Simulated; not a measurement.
**Ta2H4O7 (charge −3): single-point calculation**

Ta2H4O7, charge −3, multiplicity 2, computed with UHF/def2-TZVP.

Some settings of this run were made unusual or wrong on purpose. The geometry comes from this level: PBE-D4/def2-SVP.

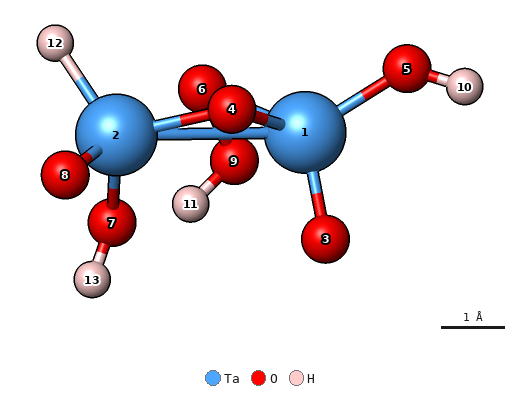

Fig. 1: The input geometry (ball-and-stick view, seen at a tilt; atoms are numbered from 1 in the order of the input). Sticks mark near contacts.

**The input**
```yaml
crystal:
  periodic: [false, false, false]
  atoms:
    - {symbol: Ta, position_ang: [0.554687, 1.335520, -0.146257]}
    - {symbol: Ta, position_ang: [-1.395636, -1.159818, -0.406537]}
    - {symbol: O, position_ang: [0.327574, 1.602432, 1.566488]}
    - {symbol: O, position_ang: [-1.229690, 0.760173, -0.674734]}
    - {symbol: O, position_ang: [1.131464, 2.943401, -1.018226]}
    - {symbol: O, position_ang: [1.074583, -0.508598, -0.934670]}
    - {symbol: O, position_ang: [-0.203520, -1.776502, 1.032541]}
    - {symbol: O, position_ang: [-3.018202, -1.512413, 0.100444]}
    - {symbol: O, position_ang: [1.919579, -0.370199, 0.278646]}
    - {symbol: H, position_ang: [1.264345, 3.839597, -0.660239]}
    - {symbol: H, position_ang: [1.392232, -0.983399, 0.895285]}
    - {symbol: H, position_ang: [-1.286807, -2.091555, -1.934297]}
    - {symbol: H, position_ang: [-0.530609, -2.078648, 1.901566]}
basis:
  gaussian: {orbitals: def2-TZVP}
total_charge: -3
magnetization: {spin_polarized: true, initial_magnetization: 1}
hamiltonian: {xc: {name: HF}}
scf: {lower_state_search: off}
```

Machine: 4 threads of Arm Neoverse N1, 23 GiB of memory available, shared host.

Run as:
```bash
dft run in.yaml --threads 4 --pin off --events-out ev --progress --plain --max-ram 4787MiB
```

**The program's output**
```
Functional definition: HF
  name "HF"
  cite "Fock, Z. Phys. 61, 126 (1930) doi:10.1007/BF01340294"
  parent pbe
  exchange = exact_x
  correlation = 0
these checks for a lower state are left out or cut short: stability, starts, cluster_reference, orbital_swaps, neighbouring_geometries, increment
2518 factors; their error is unknown
mean field evaluation 1: about -17371.2427 eV, gradient 6.4e1 eV
mean field evaluation 2: about -17343.9896 eV, gradient 1.1e2 eV
mean field evaluation 4: about -17390.5043 eV, gradient 5.9e0 eV
mean field evaluation 8: about -17390.8882 eV, gradient 1.0e0 eV
mean field evaluation 16: about -17391.9961 eV, gradient 1.0e-1 eV
mean field -17392.22355510 eV, -639.1524267774 hartree, gradient 2.7e-6 eV, S^2 1.691403; 0 other end points of the search recorded, 0 dependent functions left out
reference -17392.22355510 eV, -639.1524267774 hartree; 45, 44 occupied and 276, 277 virtual orbitals, 2518 factors
Total energy: -17392.22355510 eV, -639.1524267774 hartree
Checks for a lower state left out: stability, starts, cluster_reference, orbital_swaps, neighbouring_geometries, increment
```

**What the run reported**

| quantity | value |
| --- | --- |
| outcome | converged |
| total energy | −17392.2236 eV |
| ⟨S²⟩ | 1.691 |
| wall time | 35 s (CPU time 2.2 min) |
| peak memory | 1.8 GiB |

**What went wrong**

This input holds a deliberate fault: charge. The run converged all the same; its numbers are those of the faulty input and shouldn't be used. ⟨S²⟩ is 1.69 against 0.75 for a pure state: the solution is spin-contaminated.
